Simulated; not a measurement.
**Energy of KBr along an even scaling of the cell**

System: KBr (Fm-3m, 2 atoms in the cell).
Method: Kohn-Sham DFT of a periodic cell, PBEsol, all-electron LAPW, point nuclei, spin-polarised.

The 7 runs differ only in the geometry, by an even scaling of the cell at fixed fractional positions. The structure derives from an entry of the Crystallography Open Database.

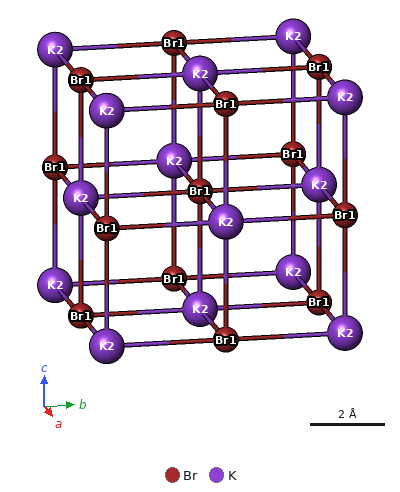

Figure 1. The structure of run 4 (ball-and-stick view of the cell 4 times as large as that of the calculation, set on its symmetry axes, seen slightly off an axis; atoms are numbered from 1 in the order of the input).

### Input of run 4
```yaml
crystal:
  lattice:
    - [0.0, 3.3, 3.3]
    - [3.3, 0.0, 3.3]
    - [3.3, 3.3, 0.0]
  atoms:
    - { symbol: Br, position: [0.5, 0.5, 0.5], spin: 0.5 }
    - { symbol: K, position: [0.0, 0.0, 0.0] }
kpoints:
  mp_grid: { grid: [7, 7, 7] }
scf:
  occupations: { method: fermi_dirac, width: 0.05 }
hamiltonian:
  xc: pbesol
  pseudopotentials:
    kind: all_electron
    lapw: { basis_error: 0.0005 }
    nuclear_model: point
magnetization:
  spin_polarized: true
output:
  forces: true
  stress: true
  eigenvalues: true
```

Command:
```bash
dft run input.yaml --threads 1 --pin off --max-ram 2560MiB --backend cpu --events-out ev --progress --plain --runs-dir out
```

Lattice vectors (Å) and fractional positions of run 4:
```
   0.000000    3.300000    3.300000
   3.300000    0.000000    3.300000
   3.300000    3.300000    0.000000
Br  0.500000  0.500000  0.500000
K   0.000000  0.000000  0.000000
```

Run 2 differs from it as follows:
```diff
-    - [0.0, 3.3, 3.3]
-    - [3.3, 0.0, 3.3]
-    - [3.3, 3.3, 0.0]
+    - [0.0, 3.2553999381, 3.2553999381]
+    - [3.2553999381, 0.0, 3.2553999381]
+    - [3.2553999381, 3.2553999381, 0.0]
```

### Results, with one run withheld

| run | volume per atom (Å³) | free energy per atom, from the lowest run given (meV) | pressure (GPa) | gap on the mesh (eV) |
| --- | --- | --- | --- | --- |
| 1 | 33.781 | 2.66 | 0.66 | 4.44 |
| 2 | 34.500 | ? | ? | ? |
| 3 | 35.218 | 0.00 | −0.04 | 4.33 |
| 4 | 35.937 | 0.85 | −0.33 | 4.28 |
| 5 | 36.656 | 2.93 | −0.59 | 4.23 |
| 6 | 37.374 | 6.11 | −0.82 | 4.19 |
| 7 | 38.093 | 10.24 | −1.02 | 4.15 |

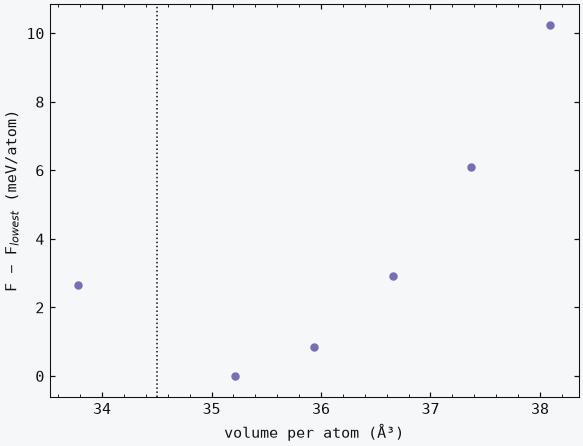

Figure 2. Free energy per atom of the runs given; the dotted line marks run 2.

Fit the runs given and predict run 2.

A cubic polynomial in V^(−2/3) (the Birch–Murnaghan form), fitted to the 6 runs given, misses them by at most 0.01 meV per atom. With x = V^(−2/3) − 0.09150 Å⁻², it reads F = 1.2948 − 1498.2 x + 4.2485e+05 x² + 2.3845e+06 x³ (meV per atom). At run 2 it gives 0.54 meV per atom, and the run itself gives 0.54. The slope of the fit gives a pressure −dF/dV of 0.29 GPa there, and the run prints 0.29 GPa. The fit has its minimum at 35.125 Å³ per atom, where V d²F/dV² gives 15.4 GPa: the bulk modulus at this level, since symmetry fixes the shape and the positions. The gap on the mesh goes, without turning, from 4.44 eV in run 1 to 4.15 eV in run 7; run 2 has 4.38 eV. These are gaps of this functional on this mesh, which can miss the band edges; they aren't the measured gap.

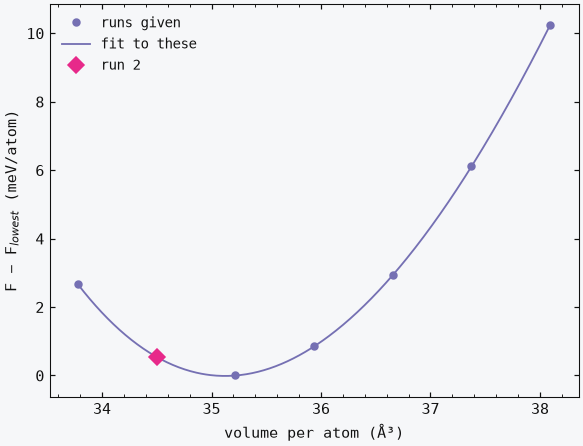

Figure 3. The fit and the withheld run.

### Output, shortened to warnings, some set-up lines, iterations and results (run 2)
```
WARN: the starting moments were not kept: the SCF closed with an absolute magnetisation of 3.3e-7 μB, where they sum to 0.5 μB in size (1 site). That is at most 0.1 of that sum. Measured as dr2_m measures the in/out step, that magnetisation stands 6.2e-16 eV from none, at or under the dr2_threshold of 1.0e-7 eV: it is no larger than a step whose dr2_m would equal this threshold. The system may …
Basis set: ecut = 143.82602630029604 eV, 283 PW (Γ), exchange–correlation at level 2
Symmetry: 48 space group operations
k-points: 20 of 343
Initial density: superposition of atomic densities (chi_scale 0.1, normalization cell, long waves kept (reshape's long-wave potential 0.00 eV rms))
[...]
SCF iter   1: F=—  HF=-87245.494054 eV  |F-HF|=—  |Δ(HF+E_count)|=         —  Δρ=1.20e-2 (↑4.24e-3 ↓1.20e-2)  dr2=3.21e-1  dr2_m=2.23e-2  M=0.000 μB ∫|m|=0.043 μB  β_m=0.30  …
SCF iter   2: F=—  HF=-87245.381973 eV  |F-HF|=—  |Δ(HF+E_count)|=   1.12e-1  Δρ=7.37e-3 (↑2.69e-3 ↓7.37e-3)  dr2=9.24e-2  dr2_m=1.12e-2  M=0.000 μB ∫|m|=0.034 μB  β_m=0.30  …
SCF iter   3: F=—  HF=-87245.380299 eV  |F-HF|=—  |Δ(HF+E_count)|=   1.67e-3  Δρ=3.81e-3 (↑2.39e-3 ↓3.81e-3)  dr2=7.66e-3  dr2_m=5.62e-3  M=0.000 μB ∫|m|=0.026 μB  β_m=0.30  …
SCF iter   4: F=—  HF=-87245.391139 eV  |F-HF|=—  |Δ(HF+E_count)|=   1.08e-2  Δρ=2.28e-3 (↑1.98e-3 ↓2.28e-3)  dr2=3.70e-4  dr2_m=2.85e-3  M=0.000 μB ∫|m|=0.020 μB  β_m=0.30  …
SCF iter   5: F=—  HF=-87245.394272 eV  |F-HF|=—  |Δ(HF+E_count)|=         —  Δρ=1.52e-3 (↑1.52e-3 ↓1.51e-3)  dr2=1.05e-5  dr2_m=1.45e-3  M=0.000 μB ∫|m|=0.015 μB  β_m=0.30  …
SCF iter   6: F=—  HF=-87245.395578 eV  |F-HF|=—  |Δ(HF+E_count)|=   1.31e-3  Δρ=1.08e-3 (↑1.07e-3 ↓1.08e-3)  dr2=3.19e-6  dr2_m=7.36e-4  M=0.000 μB ∫|m|=0.011 μB  β_m=0.30  …
SCF iter   7: F=—  HF=-87245.396247 eV  |F-HF|=—  |Δ(HF+E_count)|=   6.68e-4  Δρ=7.72e-4 (↑7.68e-4 ↓7.72e-4)  dr2=1.11e-7  dr2_m=3.75e-4  M=0.000 μB ∫|m|=0.009 μB  β_m=0.30  …
SCF iter   8: F=—  HF=-87245.396584 eV  |F-HF|=—  |Δ(HF+E_count)|=   3.38e-4  Δρ=5.52e-4 (↑5.49e-4 ↓5.52e-4)  dr2=5.51e-8  dr2_m=1.92e-4  M=0.000 μB ∫|m|=0.006 μB  β_m=0.65  …
SCF iter   9: F=—  HF=-87245.396949 eV  |F-HF|=—  |Δ(HF+E_count)|=   3.65e-4  Δρ=1.27e-5 (↑1.23e-5 ↓1.27e-5)  dr2=1.62e-9  dr2_m=9.80e-8  M=0.000 μB ∫|m|=0.001 μB  β_m=0.82  …
SCF iter  10: F=—  HF=-87245.396951 eV  |F-HF|=—  |Δ(HF+E_count)|=   1.27e-6  Δρ=3.80e-6 (↑3.80e-6 ↓3.34e-6)  dr2=6.26e-10  dr2_m=8.04e-9  M=0.000 μB ∫|m|=0.000 μB  β_m=0.91  …
SCF iter  11: F=—  HF=-87245.396951 eV  |F-HF|=—  |Δ(HF+E_count)|=   1.32e-7  Δρ=9.06e-7 (↑4.88e-7 ↓9.06e-7)  dr2=2.68e-9  dr2_m=5.29e-11  M=0.000 μB ∫|m|=0.000 μB  β_m=0.72  …
SCF iter  12: F=—  HF=-87245.396951 eV  |F-HF|=—  |Δ(HF+E_count)|=   3.46e-9  Δρ=2.06e-7 (↑1.72e-7 ↓2.06e-7)  dr2=2.79e-11  dr2_m=1.99e-11  M=0.000 μB ∫|m|=0.000 μB  β_m=0.82 …
SCF iter  13: F=-87245.396951 eV  HF=-87245.396951 eV  |F-HF|=1.16e-10  |Δ(HF+E_count)|=  8.73e-11  Δρ=2.15e-8 (↑2.15e-8 ↓7.81e-9)  dr2=8.93e-13  dr2_m=8.63e-14  M=0.000 μB …
SCF 1 converged in 13 iterations: F = -87245.396951 eV  dr2 = 8.93e-13
WARN: the starting moments were not kept: the SCF closed with an absolute magnetisation of 3.3e-7 μB, where they sum to 0.5 μB in size (1 site). That is at most 0.1 of that sum. Measured as dr2_m measures the in/out step, that magnetisation stands 6.2e-16 eV from none, at or under the dr2_threshold …
the search or the solves at the SCF's close seem to have found levels that the self-consistency loop had missed (the run counts 1). By its estimate they hold under 1e-12 electrons; where the run keeps them, the occupations were computed again with them
SCF converged after 13 iterations
Magnetization: 0.0000 μB (17.0000 up, 17.0000 down)
Absolute magnetization: 0.0000 μB (∫|ρ↑−ρ↓|)
Spin contamination: 0.0000 ħ² per cell (⟨S²⟩ above its minimum at these occupations)
Per-site moments (μB) at R_I (Å): [(4.183279145308916e-8, 1.6176440124096167), (7.774069388233329e-9, 1.637755877181144)]
Free energy (F): -87245.396951 eV
Harris-Foulkes:  -87245.396951 eV  (|F-HF|=1.16e-10)
Internal energy: -87245.396951 eV  (E = F + TS)
E sigma→0 (E₀):  -87245.396951 eV
Fermi energy:    4.626028 eV
--- Per-component energies (eV) ---
  E_band       = -2097.026208
  E_kinetic    = 89131.496564
  E_xc         = -3352.916772
  E_electrostatic = -173023.976743  (all electrons and nuclei)
[...]
```

Warnings of the run: some starting moments were not kept.

Timing: 7 timed runs behind this (PBEsol single point; inputs of 2 atoms) needed 20 to 23 s of wall time each (median 22 s), on one thread of AMD EPYC 7R43 (Zen 3). The hosts were shared, and the program was a development build.
